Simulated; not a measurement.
# CaCo2P2: which magnetic order is lowest

Wanted: the moments of CaCo2P2 and the energy of each order that was tried.

Calculated with an electronic-structure code; PBE; plane-wave spin-polarised DFT, collinear, default PAW files, self-consistent single point.

The experiments to compare with:

“Physical Properties of Metallic Antiferromagnetic CaCo1.86As2 Single Crystals” (2014, arxiv:1402.6725) quotes from earlier work for CaCo2P2, ThCr2Si2-type (literature value): moment (ordered moment per Co, in ab plane) 0.32 ± 0.02 μB [Literature value cited for comparison].

Report form: the programs' logs are mostly left out.

In doubt: warnings of the run leave room for a lower electronic state (steps 4, 6), so energies may not be the lowest and differences between runs may mislead.

### 1. The structure

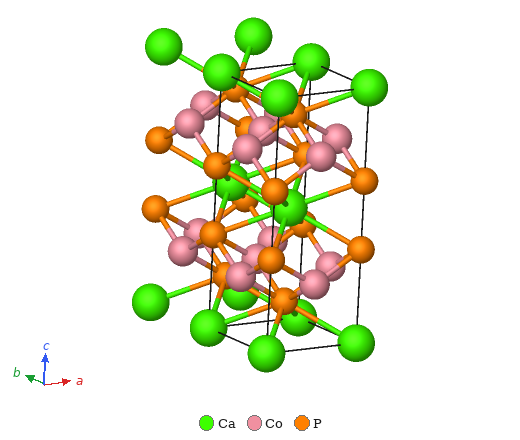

The cell as given, from a free direction (calcium green, cobalt pink, phosphorus orange). 1×2×1 cells are drawn. This picture shows the conventional cell, with its axes. Some periodic images of atoms are drawn too.

### 2. Run 1 (ferro ++)

The first start has every moment pointing the same way.

input.yaml reads:

```yaml
crystal:
  lattice:
    - [-1.922761238, 1.922761238, 4.7599417036]
    - [1.922761238, -1.922761238, 4.7599417036]
    - [1.922761238, 1.922761238, -4.7599417036]
  atoms:
    - { symbol: Ca, position: [0.0, 0.0, 0.0] }
    - { symbol: Co, position: [0.25, 0.75, 0.5], spin: 2.0 }
    - { symbol: Co, position: [0.75, 0.25, 0.5], spin: 2.0 }
    - { symbol: P, position: [0.6343299, 0.6343299, 0.0] }
    - { symbol: P, position: [0.3656701, 0.3656701, 0.0] }
magnetization:
  spin_polarized: true
kpoints:
  mp_grid: { grid: [14, 14, 14] }
hamiltonian:
  xc: pbe
scf:
  occupations: { method: fermi_dirac, width: 0.1 }
checkpoint:
  write: ground.run
  compress: false
  write_wavefunctions: false
  write_every: 100000
```

Launch:

```sh
dft run input.yaml --threads 4 --pin off --max-ram 8192MiB --backend cpu --events-out ev --progress --plain --runs-dir out
```

Elapsed: 23 s, on 4 threads of Arm Neoverse V1, shared host; peak memory 1 GiB; 90 s of CPU time.

Site moment by atom:

```csv
atom,site moment (μB)
Ca1,0.007
Co2,0.557
Co3,0.557
P4,0.007
P5,0.007
```

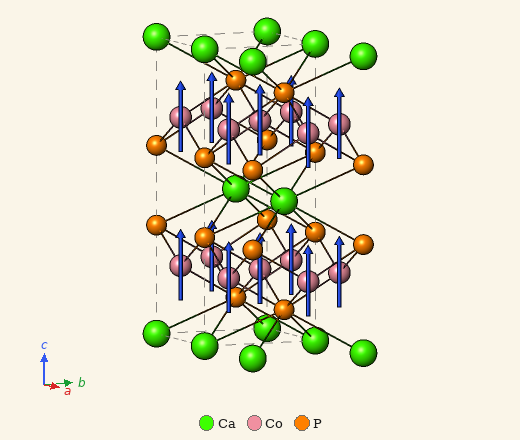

Site moment as arrows, the longest 0.557 μB. Up and down stand for the sign. Arrows give size and sign along the axis of quantisation, drawn up and down the page. 2×1×1 conventional cells are drawn. Some periodic images of atoms are drawn too.

The run ends ferromagnetic, with moments up to 0.557 μB.

### 3. Start 2: antiferro +−

Opposed moments come next; the k mesh has the same density, so that energies compare.

input.yaml, as its differences from that of step 2:

```diff
@@ -8,3 +8,3 @@
     - { symbol: Co, position: [0.25, 0.75, 0.5], spin: 2.0 }
-    - { symbol: Co, position: [0.75, 0.25, 0.5], spin: 2.0 }
+    - { symbol: Co, position: [0.75, 0.25, 0.5], spin: -2.0 }
     - { symbol: P, position: [0.6343299, 0.6343299, 0.0] }
```

Wall time 62 s (4 threads); peak memory 1 GiB; 4.1 min of CPU time.

Site moment by atom:

```
atom  site moment (μB)
 Ca1             0.007
 Co2             0.557
 Co3             0.557
  P4             0.007
  P5             0.007
```

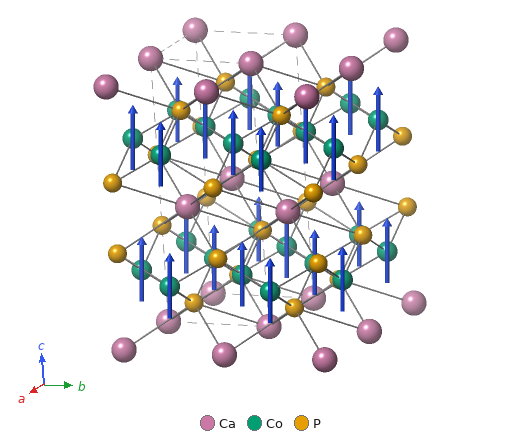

Site moment as arrows, the longest 0.557 μB. Up and down stand for the sign. Arrows give size and sign along the axis of quantisation, drawn up and down the page. 2×2×1 conventional cells are drawn. Some periodic images of atoms are drawn too.

The run ends ferromagnetic, with moments up to 0.557 μB; some typed moments turned over.

### 4. Start 3: antiferro q=(0,0,1/2) +−+−

Wavevectors q are in fractions of the reciprocal vectors of the first cell as typed.

The cell is doubled to 10 atoms to hold this order.

input.yaml, the sections that differ from step 3:

```yaml
crystal:
  lattice:
    - [-1.922761238, 1.922761238, 4.7599417036]
    - [1.922761238, -1.922761238, 4.7599417036]
    - [3.845522476, 3.845522476, -9.5198834072]
  atoms:
    - { symbol: Ca, position: [0.0, 0.0, 0.0] }
    - { symbol: Ca, position: [0.0, 0.0, 0.5] }
    - { symbol: Co, position: [0.25, 0.75, 0.25], spin: 2.0 }
    - { symbol: Co, position: [0.25, 0.75, 0.75], spin: -2.0 }
    - { symbol: Co, position: [0.75, 0.25, 0.25], spin: 2.0 }
    - { symbol: Co, position: [0.75, 0.25, 0.75], spin: -2.0 }
    - { symbol: P, position: [0.6343299, 0.6343299, 0.0] }
    - { symbol: P, position: [0.6343299, 0.6343299, 0.5] }
    - { symbol: P, position: [0.3656701, 0.3656701, 0.0] }
    - { symbol: P, position: [0.3656701, 0.3656701, 0.5] }
kpoints:
  mp_grid: { grid: [14, 14, 7] }
# magnetization, hamiltonian, scf, checkpoint: as in step 3
```

It took 2.5 min on 4 threads; peak memory 4.1 GiB; 10 min of CPU time.

Site moment by atom:

```
atom  site moment (μB)
 Ca1             0.000
 Ca2             0.000
 Co3             0.306
 Co4            -0.306
 Co5             0.306
 Co6            -0.306
  P7             0.000
  P8             0.000
  P9             0.000
 P10             0.000
```

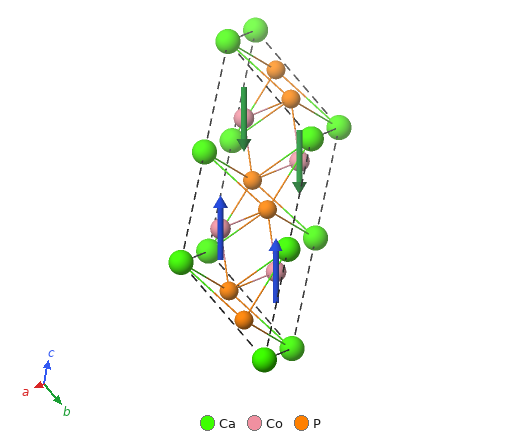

Site moment as arrows, the longest 0.306 μB. Up and down stand for the sign. Arrows give size and sign along the axis of quantisation, drawn up and down the page. The two directions have two colours. Bonds to atoms that aren't drawn are left out. Some periodic images of atoms are drawn too.

The run ends antiferromagnetic, with moments up to 0.306 μB, 8.17 meV an atom above the first run in free energy.

### 5. Order 4, typed as antiferro q=(0,1/2,0) +−+−

The cell is doubled to 10 atoms to hold this order.

This run holds the same structure in another cell (b 5.482 → 10.964 Å, c 10.964 → 5.482 Å).

input.yaml, the sections that differ from step 4:

```yaml
crystal:
  lattice:
    - [-1.922761238, 1.922761238, 4.7599417036]
    - [3.845522476, -3.845522476, 9.5198834072]
    - [1.922761238, 1.922761238, -4.7599417036]
  atoms:
    - { symbol: Ca, position: [0.0, 0.0, 0.0] }
    - { symbol: Ca, position: [0.0, 0.5, 0.0] }
    - { symbol: Co, position: [0.25, 0.375, 0.5], spin: 2.0 }
    - { symbol: Co, position: [0.25, 0.875, 0.5], spin: -2.0 }
    - { symbol: Co, position: [0.75, 0.125, 0.5], spin: 2.0 }
    - { symbol: Co, position: [0.75, 0.625, 0.5], spin: -2.0 }
    - { symbol: P, position: [0.6343299, 0.31716495, 0.0] }
    - { symbol: P, position: [0.6343299, 0.81716495, 0.0] }
    - { symbol: P, position: [0.3656701, 0.18283505, 0.0] }
    - { symbol: P, position: [0.3656701, 0.68283505, 0.0] }
kpoints:
  mp_grid: { grid: [14, 7, 14] }
# magnetization, hamiltonian, scf, checkpoint: as in step 4
```

Wall time 5.6 min (4 threads); peak memory 6.1 GiB.

The run was cut off at the time limit after its SCF loop had closed; no result of it is taken.

### 6. Order 5, typed as antiferro q=(0,0,1/2) +−−+

A self-consistent run from these starting moments shows which magnetic state they lead to.

The cell is doubled to 10 atoms to hold this order.

input.yaml, the sections that differ from step 5:

```yaml
crystal:
  lattice:
    - [-1.922761238, 1.922761238, 4.7599417036]
    - [1.922761238, -1.922761238, 4.7599417036]
    - [3.845522476, 3.845522476, -9.5198834072]
  atoms:
    - { symbol: Ca, position: [0.0, 0.0, 0.0] }
    - { symbol: Ca, position: [0.0, 0.0, 0.5] }
    - { symbol: Co, position: [0.25, 0.75, 0.25], spin: 2.0 }
    - { symbol: Co, position: [0.25, 0.75, 0.75], spin: -2.0 }
    - { symbol: Co, position: [0.75, 0.25, 0.25], spin: -2.0 }
    - { symbol: Co, position: [0.75, 0.25, 0.75], spin: 2.0 }
    - { symbol: P, position: [0.6343299, 0.6343299, 0.0] }
    - { symbol: P, position: [0.6343299, 0.6343299, 0.5] }
    - { symbol: P, position: [0.3656701, 0.3656701, 0.0] }
    - { symbol: P, position: [0.3656701, 0.3656701, 0.5] }
kpoints:
  mp_grid: { grid: [14, 14, 7] }
# magnetization, hamiltonian, scf, checkpoint: as in step 5
```

It took 2.4 min on 4 threads; peak memory 4.1 GiB.

The run ends antiferromagnetic, with moments up to 0.312 μB, 8.07 meV an atom above the first run in free energy.

### 7. Start 6: antiferro q=(1/2,1/2,1/2) +−−+

The density is converged from the given moments; the state reached depends on that start.

This order needs a doubled cell of 10 atoms.

This run holds the same structure in another cell (a 5.482 → 10.964 Å, b 5.482 → 9.520 Å, c 10.964 → 3.846 Å, α 138.9 → 90.0°, β 138.9 → 69.5°, γ 59.5 → 29.7°).

input.yaml, the sections that differ from step 6:

```yaml
crystal:
  lattice:
    - [-3.845522476, 3.845522476, 9.5198834072]
    - [0.0, 0.0, 9.5198834072]
    - [0.0, 3.845522476, 0.0]
  atoms:
    - { symbol: Ca, position: [0.0, 0.0, 0.0] }
    - { symbol: Ca, position: [0.5, 0.0, 0.0] }
    - { symbol: Co, position: [0.5, 0.75, 0.5], spin: 2.0 }
    - { symbol: Co, position: [0.0, 0.75, 0.5], spin: -2.0 }
    - { symbol: Co, position: [0.0, 0.25, 0.5], spin: -2.0 }
    - { symbol: Co, position: [0.5, 0.25, 0.5], spin: 2.0 }
    - { symbol: P, position: [0.0, 0.6343299, 0.0] }
    - { symbol: P, position: [0.5, 0.6343299, 0.0] }
    - { symbol: P, position: [0.0, 0.3656701, 0.0] }
    - { symbol: P, position: [0.5, 0.3656701, 0.0] }
kpoints:
  mp_grid: { grid: [7, 14, 14] }
# magnetization, hamiltonian, scf, checkpoint: as in step 6
```

Wall time 1.7 min (4 threads); peak memory 1.9 GiB; 6.6 min of CPU time.

The run ends ferromagnetic, with moments up to 0.557 μB; some typed moments turned over.

### 8. Energies of the orders

Lowest of the starts tried; no proof of the ground state; «order kept» is no where a typed moment turned over or fell under 0.15 μB. Ranking, by row:

| typed order | final state | order kept | energy over the lowest (meV an atom) | energy (meV a magnetic atom) | largest moment (μB) | net moment (μB a cell) | atoms |
| --- | --- | --- | --- | --- | --- | --- | --- |
| ferro ++ | ferromagnetic | yes | 0 | 0 | 0.557 | 1.139 | 5 |
| antiferro +- | ferromagnetic | no | 0 | 0 | 0.557 | 1.139 | 5 |
| antiferro q=(1/2,1/2,1/2) +--+ | ferromagnetic | no | 0.001 | 0.001 | 0.557 | 2.277 | 10 |
| antiferro q=(0,0,1/2) +--+ | antiferromagnetic | yes | 8.074 | 20.18 | 0.312 | 0 | 10 |
| antiferro q=(0,0,1/2) +-+- | antiferromagnetic | yes | 8.17 | 20.43 | 0.306 | 0 | 10 |

### 9. Results

```yaml
lowest_state_found: ferromagnetic (typed ferro ++)
largest_site_moment_in_that_state: 0.557 μB
net_moment_a_cell_in_that_state: 1.14 μB
next_state: antiferromagnetic, 20.2 meV a magnetic atom higher
```

**Reading.** Of the runs that finished, the ferromagnetic state from the start «ferro ++» lies lowest, with moments up to 0.557 μB, 20 meV a magnetic atom below the next, an antiferromagnetic state. 2 of 5 starts lost or turned typed moments, so their energies belong to the state reached, not the one typed. Not in the ranking, since the run did not finish: «antiferro q=(0,1/2,0) +−+−». These are free energies at a smearing of 0.1 eV; extrapolated to zero width the step to the next state is 31.0 meV a magnetic atom.

Caveats: Only free energies at a smearing of 0.1 eV are compared; with states at the Fermi level the differences shift at zero width. Only 3 distinct end states were reached, which is no proof of the ground state: further patterns and wavevectors are not in the ranking. Computed site moments are spin alone, inside a sphere; measured ones hold the orbital part as well. The cell is a computed entry of a database, at its computed volume; whether it is the phase that this substance takes at low temperature was not checked, so the results belong to this structure alone.

Comparison with the measured values:

| quantity | measured | PBE |
| --- | --- | --- |
| moment (Co) (μB) | 0.32 | 0.56 (+73.9 %) |

Measured values from arxiv:1402.6725 (2014).

**Verdict.** The moment is off by +73.9 %. No cell relaxation is part of this session.

[Logs and program files are shortened in this print: banners, set-up blocks, solver, clock and traceback lines can be left out without a mark of their own.]

[Logs are printed without paths, hosts, clocks, repeated set-up lines and the standing remarks that a program may print on its own settings, such as how far it seeks lower states.]

[Hosts, paths, dates, database ids (printed as entryN), source tags and the programs' standing remarks are cut or masked in the printed files.]

[Where a cell is said to come from a database of computed structures, the database is the Materials Project.]
